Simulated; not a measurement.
# Sn: phonon dispersion

Sn in the cubic space group Fd3̄m; a = 6.471 Å. The phonons were computed with LDA from force constants that density-functional perturbation theory gave on 4 × 4 × 4 wavevectors (a plane-wave cutoff of 980 eV and 12 × 12 × 12 k-points). The density of states is smoothed a little.

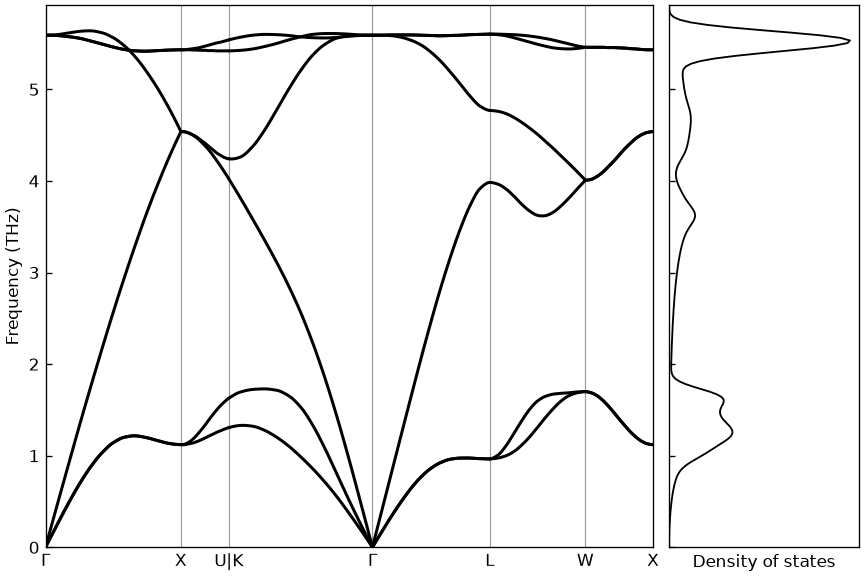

**How many atoms does the primitive cell hold, judging by the number of branches?** Two: there are 6 branches, three for each atom.

**What is the highest frequency on the path, in THz and in cm⁻¹?** 5.64 THz, which is 188 cm⁻¹.

**Which of the acoustic branches coincide along a line from Γ?** Along Γ–X, for example, the two lowest branches coincide: they are the transverse acoustic pair, which reaches 1.12 THz at X.

**What do the slopes of the acoustic branches at Γ tell?** The slopes of the acoustic branches next to Γ give speeds of sound towards X of 1.9 km/s for the two transverse waves and 3.5 km/s for the longitudinal one.

Measured cost: 18 min on 8 threads of Intel Xeon at 2.70GHz, shared host (DFPT phonons and electron-phonon coupling, LDA, Sn, 2 atoms, k-mesh 12×12×12, cutoff 979.6 eV, q-mesh 4×4×4).
